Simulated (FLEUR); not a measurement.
# E(M) of TiAu, part 2 of 2

Aim: the energy of TiAu as a function of its total spin moment.

FLEUR MaX-R8.1; PBE; all-electron FLAPW, Dirac cores, scalar-relativistic bands.

So far, magnetization (μB): step 2 (the free run) 1.06; step 4 (with continued, fixed moment 1.035 μB a cell) 1.03.

**5. Moment fixed at 1.242 μB**

File inp.xml:

```
<?xml version="1.0" encoding="UTF-8" standalone="no"?>
<fleurInput fleurInputVersion="0.39">
   <comment>
      TiAu
   </comment>
   <calculationSetup>
      <cutoffs Kmax="3.6" Gmax="10.8" GmaxXC="10.8" numbands="0"/>
      <scfLoop itmax="120" minDistance="0.00002" maxIterBroyd="15" imix="Anderson" alpha="0.05" precondParam="0.0" spinf="2.0" sdNocoIR="T"/>
      <coreElectrons ctail="T" frcor="F" kcrel="0" coretail_lmax="0"/>
      <xcFunctional name="pbe" relativisticCorrections="F"/>
      <magnetism jspins="2" fixed_moment="1.242"/>
      <soc l_soc="F" theta="0.0" phi="0.0" spav="F"/>
      <expertModes spex="0" secvar="F"/>
      <geometryOptimization l_f="F" forcealpha="1.0" forcemix="BFGS" epsdisp="0.00001" epsforce="0.00001"/>
      <ldaU l_linMix="F" mixParam="0.05" spinf="1.0"/>
   </calculationSetup>
   <cell>
      <bzIntegration valenceElectrons="29.0" mode="hist" fermiSmearingEnergy="0.00183747">
         <kPointListSelection listName="default-1"/>
         <xi:include xmlns:xi="http://www.w3.org/2001/XInclude" href="kpts.xml"> </xi:include>
      </bzIntegration>
      <xi:include xmlns:xi="http://www.w3.org/2001/XInclude" href="sym.xml"> </xi:include>
      <bulkLattice scale="1.0">
         <bravaisMatrix>
            <row-1>    6.1491688094483994     0.0000000000000000     0.0000000000000000</row-1>
            <row-2>    0.0000000000000000     6.1491688094483994     0.0000000000000000</row-2>
            <row-3>    0.0000000000000000     0.0000000000000000     6.1491688094483994</row-3>
         </bravaisMatrix>
      </bulkLattice>
   </cell>
   <atomSpecies>
      <species name="Titanium (1.001" element="Ti" atomicNumber="22">
         <mtSphere radius="2.6" gridPoints="859" logIncrement="0.014"/>
         <atomicCutoffs lmax="10" lnonsphr="8"/>
         <electronConfig flipSpins="F">
            <coreConfig>(1s1/2) (2s1/2) (2p1/2) (2p3/2)</coreConfig>
            <valenceConfig>(3s1/2) (3p1/2) (3p3/2) (4s1/2) (3d3/2) (3d5/2)</valenceConfig>
            <stateOccupation state="(3d3/2)" spinUp="0.4" spinDown="0.4"/>
            <stateOccupation state="(3d5/2)" spinUp="1.1005" spinDown="0.0995"/>
         </electronConfig>
         <energyParameters s="4" p="4" d="3" f="4"/>
         <lo type="SCLO" l="0" n="3" eDeriv="0"/>
         <lo type="SCLO" l="1" n="3" eDeriv="0"/>
      </species>
      <species name="Gold (Au)" element="Au" atomicNumber="79">
         <mtSphere radius="2.6" gridPoints="859" logIncrement="0.016"/>
         <atomicCutoffs lmax="10" lnonsphr="8"/>
         <electronConfig flipSpins="F">
            <coreConfig>(1s1/2) (2s1/2) (2p1/2) (2p3/2) (3s1/2) (3p1/2) (3p3/2) (4s1/2) (3d3/2) (3d5/2) (4p1/2) (4p3/2) (5s1/2) (4d3/2) (4d5/2) (4f5/2) (4f7/2)</coreConfig>
            <valenceConfig>(5p1/2) (5p3/2) (6s1/2) (5d3/2) (5d5/2)</valenceConfig>
            <stateOccupation state="(6s1/2)" spinUp="0.500000" spinDown="0.500000"/>
         </electronConfig>
         <energyParameters s="6" p="6" d="5" f="5"/>
         <lo type="SCLO" l="1" n="5" eDeriv="0"/>
      </species>
   </atomSpecies>
   <atomGroups>
      <atomGroup species="Titanium (1.001">
         <relPos label="                   1">1.000/2.000 1.000/2.000 1.000/2.000</relPos>
         <force calculate="T" relaxXYZ="TTT"/>
      </atomGroup>
      <atomGroup species="Gold (Au)">
         <relPos label="                   2">.0000000000 .0000000000 .0000000000</relPos>
         <force calculate="T" relaxXYZ="TTT"/>
      </atomGroup>
   </atomGroups>
   <output dos="F" band="F" slice="F">
      <bandDOS minEnergy="-.5*Htr" maxEnergy="0.5*Htr" sigma="0.015" storeEVData="T"/>
      <plotting iplot="0" polar="F">
         <plot TwoD="T" vec1="  1.0  0.0  0.0" vec2="  0.0  1.0  0.0" vec3="  0.0  0.0  1.0" zero="  0.0  0.0  0.0" file="plot"/>
      </plotting>
      <moessbauerParams electricFieldGradient="F" isomerShift="F" coreHyperfine="F" valenceHyperfine="F"/>
   </output>
</fleurInput>
```

Started as:

```sh
OMP_NUM_THREADS=1 mpirun -n 4 fleur_MPI > fleur.log
```

The program printed:

```text
[banner, memory and clock lines left out]
Welcome to FLEUR        (www.flapw.de)
      MaX-Release 8.1          (www.max-centre.eu)

 ========== k-point set info ==========
 Selected k-point list: default-1
 k-point list type: mesh
 10 x 10 x 10
 Number of k points: 56

 [... set-up left out ...]
 Iteration:     1   Distance:       1.53476444 me/bohr^3
 Iteration:     2   Distance:       1.45455688 me/bohr^3
 Iteration:     3   Distance:       0.53444831 me/bohr^3
 Iteration:     4   Distance:       0.13130800 me/bohr^3
 Iteration:     5   Distance:       0.12737762 me/bohr^3
[...]
<sumOfEigenvalues value="   -12211.2483700657">
               <coreElectrons value="-12195.2550718682"/>
               <valenceElectrons value="-15.9932981975"/>
            </sumOfEigenvalues>
         [... left out ...]
            <freeEnergy value="-19901.7629958026"/>
            <extrapolationTo0K value="-19901.7626756822"/>
         </totalEnergy>
         <densityConvergence units="me/bohr^3">
            <chargeDensity spin="1" distance="0.0000105681"/>
            <chargeDensity spin="2" distance="0.0000035719"/>
            <overallChargeDensity distance="0.0000136562"/>
            <spinDensity distance="0.0000078990"/>
         </densityConvergence>
      </iteration>
```

The job ended after 11 s (4 MPI ranks of AMD EPYC 9R14 (Zen 4), shared host; peak memory 0.27 GiB; 43 s of CPU time).

Read from the output:

- magnetization: 1.242 μB

Its energy lies +3.8 meV a cell from the free run's.

**6. Moment fixed at 0.828 μB**

inp.xml, as its differences from that of step 5:

```diff
@@ -10,3 +10,3 @@
       <xcFunctional name="pbe" relativisticCorrections="F"/>
-      <magnetism jspins="2" fixed_moment="1.242"/>
+      <magnetism jspins="2" fixed_moment="0.828"/>
       <soc l_soc="F" theta="0.0" phi="0.0" spav="F"/>
```

The program printed:

```text
[banner, memory and clock lines left out]
Welcome to FLEUR        (www.flapw.de)
      MaX-Release 8.1          (www.max-centre.eu)

 ========== k-point set info ==========
 Selected k-point list: default-1
 k-point list type: mesh
 10 x 10 x 10
 Number of k points: 56

 [... set-up left out ...]
 Iteration:     1   Distance:       1.89475599 me/bohr^3
 Iteration:     2   Distance:       1.80206803 me/bohr^3
 Iteration:     3   Distance:       0.54693195 me/bohr^3
 Iteration:     4   Distance:       0.19379708 me/bohr^3
 Iteration:     5   Distance:       0.17112667 me/bohr^3
[...]
<sumOfEigenvalues value="   -12211.3111138790">
               <coreElectrons value="-12195.2951065083"/>
               <valenceElectrons value="-16.0160073707"/>
            </sumOfEigenvalues>
         [... left out ...]
            <freeEnergy value="-19901.7630405788"/>
            <extrapolationTo0K value="-19901.7625730340"/>
         </totalEnergy>
         <densityConvergence units="me/bohr^3">
            <chargeDensity spin="1" distance="0.0000062399"/>
            <chargeDensity spin="2" distance="0.0000052926"/>
            <overallChargeDensity distance="0.0000037240"/>
            <spinDensity distance="0.0000109558"/>
         </densityConvergence>
      </iteration>
```

It took 13 s on 4 MPI ranks; peak memory 0.26 GiB; 52 s of CPU time.

Numbers from this step:

```
magnetization : 0.828 μB
```

Its energy lies +2.6 meV a cell from the free run's.

**7. All moments**

The other moments were run in the same way.

Table of energy over the lowest by total spin moment:

```tsv
total spin moment (μB a cell)	energy over the lowest (meV a cell)
0.000	20.5
0.207	17.8
0.414	12.2
0.621	6.98
0.828	2.57
1.035	0
1.056	0.00850
1.242	3.79
1.449	22.9
1.656	65.6
```

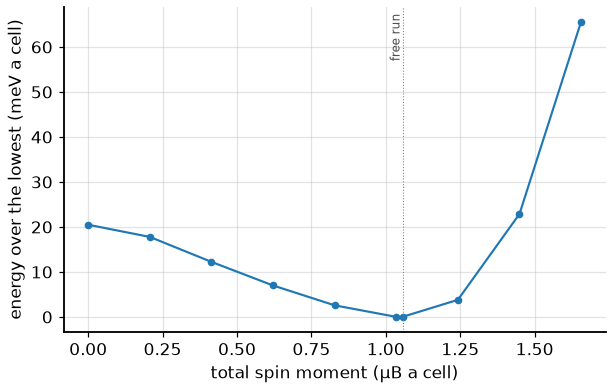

Energy over the lowest against total spin moment.

Table of moment, largest sphere moment by total spin moment:

```tsv
total spin moment (μB a cell)	moment, largest sphere moment (μB)
0.000	0
0.207	0.167
0.414	0.328
0.621	0.485
0.828	0.638
1.035	0.788
1.056	0.803
1.242	0.937
1.449	1.08
1.656	1.21
```

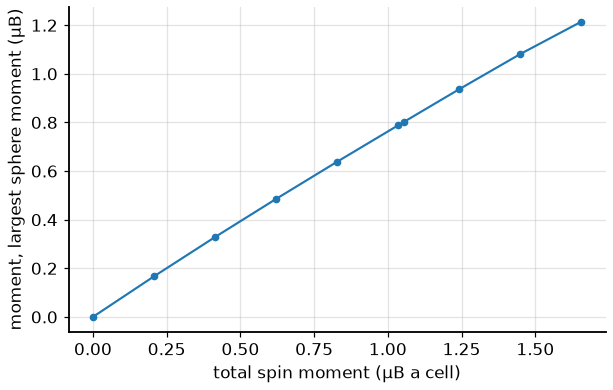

Moment, largest sphere moment, plotted against total spin moment.

**8. Results**

```
moment of the free run     : 1.06 μB a cell
moment of the lowest point : 1.03 μB a cell
energy of the spinless run : 20.5 meV a cell over the lowest
```

**Reading.** The lowest point lies 20.5 meV a cell under the spinless run, in free energy at a smearing of 0.05 eV. The point at zero is the spinless run. Opposed orders, which also have no total moment, were not run.

[Logs and program files are shortened in this print: banners, set-up blocks, solver, clock and traceback lines can be left out without a mark of their own.]

[Logs are printed without paths, hosts, clocks, repeated set-up lines and the standing remarks that a program may print on its own settings, such as how far it seeks lower states.]

[Hosts, paths, dates, database ids (printed as entryN), source tags and the programs' standing remarks are cut or masked in the printed files.]

[Where a cell is said to come from a database of computed structures, the database is the Materials Project.]
